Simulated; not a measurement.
# Phonon calculation, with input and output: HfN (part 1 of 2)

HfN (2 atoms in the cell), computed with DFT, PBEsol, PAW with the program's default frozen-core files, scalar-relativistic; harmonic phonons by finite displacements, no spin polarisation.

The structure derives from a Materials Project entry. It belongs to a series of runs on one base structure; here: volume scaled by 1.015, PAW files. Figures and captions count atoms from 1; the log counts them from 0 in places.

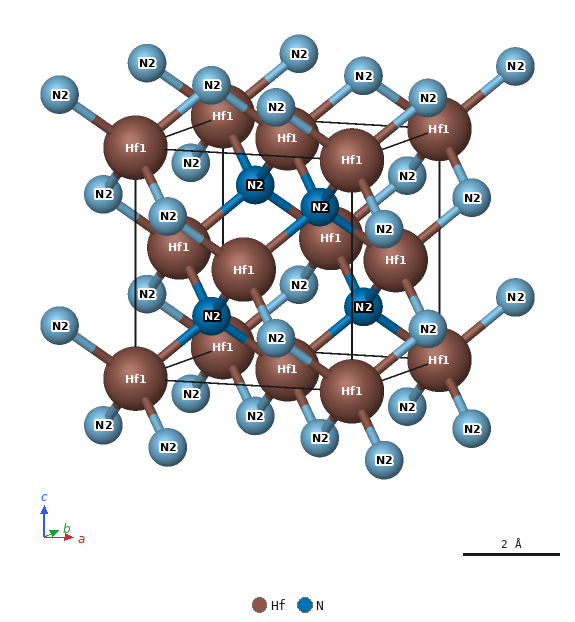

*The input geometry (ball-and-stick view of the cell 4 times as large as that of the calculation, set on its symmetry axes, seen slightly off an axis; neighbours outside the cell are drawn fainter; atoms are numbered from 1 in the order of the input).*

Near neighbours in the crystal (not all of them lie inside the picture): Hf has 4 N at 2.12 Å; N has 4 Hf at 2.12 Å.

**Input file**
```yaml
crystal:
  lattice:
    - [0.0, 2.44612893673, 2.44612893673]
    - [2.44612893673, 0.0, 2.44612893673]
    - [2.44612893673, 2.44612893673, 0.0]
  atoms:
    - { symbol: Hf, position: [0.0, 0.0, 0.0] }
    - { symbol: "N", position: [0.75, 0.75, 0.75] }
kpoints:
  mp_grid: { grid: [12, 12, 12] }
scf:
  occupations: { method: fermi_dirac, width: 0.05 }
hamiltonian:
  xc: pbesol
  pseudopotentials: { kind: paw }
phonons:
  qmesh: [2, 2, 2]
  qpath:
    path:
      - [0.0, 0.0, 0.0]
      - [-0.5, -0.5, 0.0]
      - [-0.375, -0.375, 0.25]
      - [-0.375, 0.0, 0.375]
      - [0.0, 0.0, 0.0]
      - [0.0, 0.0, 0.5]
      - [-0.5, -0.25, 0.25]
      - [-0.5, -0.5, 0.0]
    npoints: 6
  temperatures: { t_min: 0, t_max: 1000, t_step: 100 }
```

Machine: 2 threads of Arm Neoverse V1, 24 GiB of memory available, shared host.

Launch command:
```bash
dft run input.yaml --threads 2 --pin off --max-ram 6144MiB --backend cpu --events-out ev --progress --plain --runs-dir out
```

**Log**
```
Engine: dft, aarch64-unknown-linux-gnu
Pseudopotentials: kind: paw
Pseudopotential: Hf, paw, valence charge 26, recommended cutoff 420 eV (normal), Hf.paw
Pseudopotential: N, paw, valence charge 5, recommended cutoff 420 eV (normal), N.paw
Functional definition: PBEsol
  exchange = pbesol_x
  correlation = pbesol_c
Crystal: 4 atoms, lattice volume = 58.546 Å³
Basis set: ecut = 420 eV, 1125 PW (Γ), FFT grids on a1, a2, −a1+a2+a3, exchange–correlation on 48×48×72 points (8 copies of the dense FFT grid, shifted against one another)
Bands: 38, of which v1, the nominal top of the filled ones, is band 31 counted from 1 (30 counted from 0)
Symmetry: 16 space group operations
k-points: 100 of 864 (time reversal used)
Non-local potential: Hf, projectors of the file, l = 0: 3, l = 1: 2, l = 2: 2, l = 3: 3
Non-local potential: N, projectors of the file, l = 0: 2, l = 1: 2, l = 2: 1
PAW form: soft (Blöchl's): semilocal exchange-correlation on the pseudo side does not see the compensation charge
PAW frozen core: Hf, regenerated for the run's functional, and the local potential with it (the file was generated under x = pbe(κ = 0.804, μ = 0.2195149727645171), c = pbe(β = 0.06672455060314922))
PAW frozen core: N, regenerated for the run's functional, and the local potential with it (the file was generated under x = pbe(κ = 0.804, μ = 0.2195149727645171), c = pbe(β = 0.06672455060314922))
PAW one-centre angular grid: Hf, 590 points (default); XC on 64 Gauss nodes
PAW one-centre angular grid: N, 110 points (default); XC on 64 Gauss nodes
Initial density: handed on by an earlier stage of this run
Initial wavefunctions: those handed on with the density
Functional: x = pbesol(κ = 0.804, μ = 0.12345679012345678), c = pbesol(β = 0.046)
SCF iter   1: F=—  HF=-31959.129805 eV  |F-HF|=—  |Δ(HF+E_count)|=         —  Δρ=2.11e-7  dr2=2.96e-11  ethr=1.01e-12  ⟨swp⟩=6.1  Hψ=12087  notcnv=0
preconditioner: auto → LDOS  [metal: Δε(μ)=0.114 eV  Ē_g=17.633 eV  σ=0.050 eV  W_gap=0.43  n_scr=20 (ndim 8)  ℏωp=37.0 eV  f_vac=0.010  D(μ)=2.17/eV (n_scr^D=20)  β→1.0]
SCF iter   2: F=-31959.129805 eV  HF=-31959.129805 eV  |F-HF|=7.28e-12  |Δ(HF+E_count)|=  1.46e-11  Δρ=6.28e-8  dr2=1.85e-12  ethr=1.00e-12  ⟨swp⟩=4.1  Hψ=12339  notcnv=0
SCF 1 converged in 2 iterations: F = -31959.129805 eV  dr2 = 1.85e-12
  greatest PAW one-centre occupation: 0.998 electrons in one spin orbital (limit 2), on the Hf atom at site 2 (counted from 0), in its partial waves of l = 3
phonons: the bands overlap, so this run is a metal and interpolates without the dipole-dipole term. If the crystal is really an insulator or semiconductor, its LO-TO splitting is missing
Symmetry: 4 space group operations
k-points: 172 of 864 (time reversal used)
iter 1 solved again at ethr=2.08e-7 eV; its pass at ethr=3.10e-3 eV (dr2=1.29e-4 eV) is discarded
SCF iter   1: F=—  HF=-31959.129727 eV  |F-HF|=—  |Δ(HF+E_count)|=         —  Δρ=4.22e-4  dr2=1.26e-4  ethr=2.08e-7  ⟨swp⟩=2.7  Hψ=27422  notcnv=0  defer=294
preconditioner: auto → LDOS  [metal: Δε(μ)=0.103 eV  Ē_g=17.633 eV  σ=0.050 eV  W_gap=0.40  n_scr=20 (ndim 8)  ℏωp=37.0 eV  f_vac=0.010  D(μ)=2.17/eV (n_scr^D=20)  β→1.0]
SCF iter   2: F=—  HF=-31959.129705 eV  |F-HF|=—  |Δ(HF+E_count)|=   2.20e-5  Δρ=2.18e-4  dr2=3.04e-5  ethr=2.03e-7  ⟨swp⟩=2.0  Hψ=10569  notcnv=0  defer=294
SCF iter   3: F=—  HF=-31959.129766 eV  |F-HF|=—  |Δ(HF+E_count)|=   6.18e-5  Δρ=4.41e-5  dr2=1.48e-6  ethr=4.90e-8  ⟨swp⟩=2.0  Hψ=10559  notcnv=0  defer=294
SCF iter   4: F=—  HF=-31959.129760 eV  |F-HF|=—  |Δ(HF+E_count)|=   6.63e-6  Δρ=1.30e-5  dr2=7.76e-8  ethr=2.38e-9  ⟨swp⟩=2.2  Hψ=10882  notcnv=0  defer=294
SCF iter   5: F=—  HF=-31959.129760 eV  |F-HF|=—  |Δ(HF+E_count)|=   2.13e-9  Δρ=4.76e-6  dr2=1.23e-8  ethr=1.25e-10  ⟨swp⟩=2.0  Hψ=11143  notcnv=0  defer=294
SCF iter   6: F=—  HF=-31959.129760 eV  |F-HF|=—  |Δ(HF+E_count)|=   2.22e-9  Δρ=1.46e-6  dr2=6.66e-10  ethr=1.98e-11  ⟨swp⟩=2.0  Hψ=11260  notcnv=0  defer=294
SCF iter   7: F=—  HF=-31959.129760 eV  |F-HF|=—  |Δ(HF+E_count)|=  3.78e-10  Δρ=6.50e-7  dr2=1.28e-10  ethr=1.07e-12  ⟨swp⟩=2.0  Hψ=11559  notcnv=0  defer=294
SCF iter   8: F=—  HF=-31959.129760 eV  |F-HF|=—  |Δ(HF+E_count)|=  2.55e-11  Δρ=1.78e-7  dr2=9.66e-12  ethr=1.00e-12  ⟨swp⟩=1.0  Hψ=6271  notcnv=0  defer=294
SCF iter   9: F=-31959.129760 eV  HF=-31959.129760 eV  |F-HF|=1.09e-11  |Δ(HF+E_count)|=  7.28e-12  Δρ=3.48e-8  dr2=4.14e-13  ethr=1.00e-12  ⟨swp⟩=5.1  Hψ=28484  notcnv=0
SCF 2 converged in 9 iterations: F = -31959.129760 eV  dr2 = 4.14e-13
Symmetry: 2 space group operations
k-points: 242 of 864 (time reversal used)
iter 1 solved again at ethr=3.15e-8 eV; its pass at ethr=3.10e-3 eV (dr2=1.95e-5 eV) is discarded
SCF iter   1: F=—  HF=-31959.129711 eV  |F-HF|=—  |Δ(HF+E_count)|=         —  Δρ=3.20e-4  dr2=2.16e-5  ethr=3.15e-8  ⟨swp⟩=2.0  Hψ=39698  notcnv=0  defer=372
preconditioner: auto → LDOS  [metal: Δε(μ)=0.108 eV  Ē_g=17.633 eV  σ=0.050 eV  W_gap=0.41  n_scr=20 (ndim 8)  ℏωp=37.0 eV  f_vac=0.010  D(μ)=2.17/eV (n_scr^D=20)  β→1.0]
SCF iter   2: F=—  HF=-31959.129774 eV  |F-HF|=—  |Δ(HF+E_count)|=   6.24e-5  Δρ=9.66e-5  dr2=5.34e-6  ethr=3.15e-8  ⟨swp⟩=2.0  Hψ=16236  notcnv=0  defer=372
SCF iter   3: F=—  HF=-31959.129765 eV  |F-HF|=—  |Δ(HF+E_count)|=   8.46e-6  Δρ=2.36e-5  dr2=2.72e-7  ethr=8.61e-9  ⟨swp⟩=2.0  Hψ=15805  notcnv=0  defer=372
SCF iter   4: F=—  HF=-31959.129765 eV  |F-HF|=—  |Δ(HF+E_count)|=   8.38e-8  Δρ=4.28e-6  dr2=6.69e-9  ethr=4.39e-10  ⟨swp⟩=2.0  Hψ=15803  notcnv=0  defer=372
SCF iter   5: F=—  HF=-31959.129765 eV  |F-HF|=—  |Δ(HF+E_count)|=  7.49e-10  Δρ=1.35e-6  dr2=7.97e-10  ethr=1.08e-11  ⟨swp⟩=2.0  Hψ=16298  notcnv=0  defer=372
SCF iter   6: F=—  HF=-31959.129765 eV  |F-HF|=—  |Δ(HF+E_count)|=  2.04e-10  Δρ=6.42e-7  dr2=1.68e-10  ethr=1.29e-12  ⟨swp⟩=2.0  Hψ=16284  notcnv=0  defer=372
SCF iter   7: F=—  HF=-31959.129765 eV  |F-HF|=—  |Δ(HF+E_count)|=  5.09e-11  Δρ=2.09e-7  dr2=1.70e-11  ethr=1.00e-12  ⟨swp⟩=2.0  Hψ=12145  notcnv=0  defer=372
SCF iter   8: F=-31959.129765 eV  HF=-31959.129765 eV  |F-HF|=0.00e0  |Δ(HF+E_count)|=  7.28e-12  Δρ=5.18e-8  dr2=1.25e-12  ethr=1.00e-12  ⟨swp⟩=5.8  Hψ=43003  notcnv=0
SCF 3 converged in 8 iterations: F = -31959.129765 eV  dr2 = 1.25e-12
  greatest PAW one-centre occupation: 0.998 electrons in one spin orbital (limit 2), on the Hf atom at site 0 (counted from 0), in its partial waves of l = 3
iter 1 solved again at ethr=1.35e-8 eV; its pass at ethr=3.10e-3 eV (dr2=8.34e-6 eV) is discarded
SCF iter   1: F=—  HF=-31959.129697 eV  |F-HF|=—  |Δ(HF+E_count)|=         —  Δρ=1.44e-4  dr2=1.31e-5  ethr=1.35e-8  ⟨swp⟩=3.0  Hψ=26971  notcnv=0  defer=257
SCF iter   2: F=—  HF=-31959.129763 eV  |F-HF|=—  |Δ(HF+E_count)|=   6.51e-5  Δρ=5.35e-5  dr2=1.40e-6  ethr=1.35e-8  ⟨swp⟩=2.0  Hψ=10639  notcnv=0  defer=257
SCF iter   3: F=—  HF=-31959.129761 eV  |F-HF|=—  |Δ(HF+E_count)|=   1.54e-6  Δρ=1.38e-5  dr2=1.17e-7  ethr=2.25e-9  ⟨swp⟩=2.0  Hψ=10765  notcnv=0  defer=257
SCF iter   4: F=—  HF=-31959.129761 eV  |F-HF|=—  |Δ(HF+E_count)|=   2.80e-8  Δρ=4.64e-6  dr2=1.15e-8  ethr=1.89e-10  ⟨swp⟩=2.0  Hψ=11216  notcnv=0  defer=257
SCF iter   5: F=—  HF=-31959.129761 eV  |F-HF|=—  |Δ(HF+E_count)|=   2.28e-9  Δρ=1.45e-6  dr2=1.46e-9  ethr=1.86e-11  ⟨swp⟩=2.0  Hψ=11202  notcnv=0  defer=257
SCF iter   6: F=—  HF=-31959.129761 eV  |F-HF|=—  |Δ(HF+E_count)|=  1.82e-10  Δρ=5.57e-7  dr2=1.00e-10  ethr=2.36e-12  ⟨swp⟩=2.0  Hψ=11422  notcnv=0  defer=257
SCF iter   7: F=—  HF=-31959.129761 eV  |F-HF|=—  |Δ(HF+E_count)|=  1.09e-10  Δρ=1.90e-7  dr2=1.80e-11  ethr=1.00e-12  ⟨swp⟩=2.0  Hψ=8619  notcnv=0  defer=257
SCF iter   8: F=-31959.129761 eV  HF=-31959.129761 eV  |F-HF|=0.00e0  |Δ(HF+E_count)|=  7.28e-12  Δρ=6.60e-8  dr2=2.96e-12  ethr=1.00e-12  ⟨swp⟩=5.1  Hψ=28646  notcnv=0
SCF 4 converged in 8 iterations: F = -31959.129761 eV  dr2 = 2.96e-12
iter 1 solved again at ethr=1.38e-8 eV; its pass at ethr=3.10e-3 eV (dr2=8.53e-6 eV) is discarded
SCF iter   1: F=—  HF=-31959.129706 eV  |F-HF|=—  |Δ(HF+E_count)|=         —  Δρ=1.61e-4  dr2=1.21e-5  ethr=1.38e-8  ⟨swp⟩=3.0  Hψ=38529  notcnv=0  defer=334
SCF iter   2: F=—  HF=-31959.129771 eV  |F-HF|=—  |Δ(HF+E_count)|=   6.51e-5  Δρ=6.14e-5  dr2=1.90e-6  ethr=1.38e-8  ⟨swp⟩=2.0  Hψ=16291  notcnv=0  defer=334
SCF iter   3: F=—  HF=-31959.129771 eV  |F-HF|=—  |Δ(HF+E_count)|=   6.69e-8  Δρ=1.29e-5  dr2=9.31e-8  ethr=3.06e-9  ⟨swp⟩=2.0  Hψ=15384  notcnv=0  defer=334
SCF iter   4: F=—  HF=-31959.129771 eV  |F-HF|=—  |Δ(HF+E_count)|=   2.22e-8  Δρ=4.44e-6  dr2=9.02e-9  ethr=1.50e-10  ⟨swp⟩=2.0  Hψ=15805  notcnv=0  defer=334
SCF iter   5: F=—  HF=-31959.129771 eV  |F-HF|=—  |Δ(HF+E_count)|=   1.90e-9  Δρ=1.02e-6  dr2=3.66e-10  ethr=1.45e-11  ⟨swp⟩=2.0  Hψ=15781  notcnv=0  defer=334
SCF iter   6: F=—  HF=-31959.129771 eV  |F-HF|=—  |Δ(HF+E_count)|=  2.07e-10  Δρ=2.58e-7  dr2=3.11e-11  ethr=1.00e-12  ⟨swp⟩=2.0  Hψ=14504  notcnv=0  defer=334
SCF iter   7: F=-31959.129771 eV  HF=-31959.129771 eV  |F-HF|=3.64e-12  |Δ(HF+E_count)|=  3.64e-12  Δρ=9.56e-8  dr2=4.23e-12  ethr=1.00e-12  ⟨swp⟩=6.0  Hψ=43737  notcnv=0
SCF 5 converged in 7 iterations: F = -31959.129771 eV  dr2 = 4.23e-12
Basis set: ecut = 420 eV, 1117 PW (Γ), FFT grids on a1, a2, −a2+a3, exchange–correlation on 48×48×90 points (8 copies of the dense FFT grid, shifted against one another)
Symmetry: 12 space group operations
k-points: 98 of 864 (time reversal used)
SCF iter   1: F=—  HF=-31959.129805 eV  |F-HF|=—  |Δ(HF+E_count)|=         —  Δρ=1.25e-7  dr2=6.58e-12  ethr=1.01e-12  ⟨swp⟩=6.0  Hψ=11894  notcnv=0
preconditioner: auto → LDOS  [metal: Δε(μ)=0.114 eV  Ē_g=17.634 eV  σ=0.050 eV  W_gap=0.43  n_scr=22 (ndim 8)  ℏωp=37.0 eV  f_vac=0.011  D(μ)=2.17/eV (n_scr^D=22)  β→1.0]
SCF iter   2: F=-31959.129805 eV  HF=-31959.129805 eV  |F-HF|=5.82e-11  |Δ(HF+E_count)|=  2.18e-11  Δρ=1.71e-7  dr2=1.32e-11  ethr=1.00e-12  ⟨swp⟩=4.9  Hψ=13928  notcnv=0
SCF 6 converged in 2 iterations: F = -31959.129805 eV  dr2 = 1.32e-11
iter 1 solved again at ethr=9.19e-8 eV; its pass at ethr=3.10e-3 eV (dr2=5.70e-5 eV) is discarded
```

Cost: the PBEsol phonon run behind this took 3.3 min (wall time) on 2 threads of Arm Neoverse V1. The machine was shared with other jobs. The program was a development build.
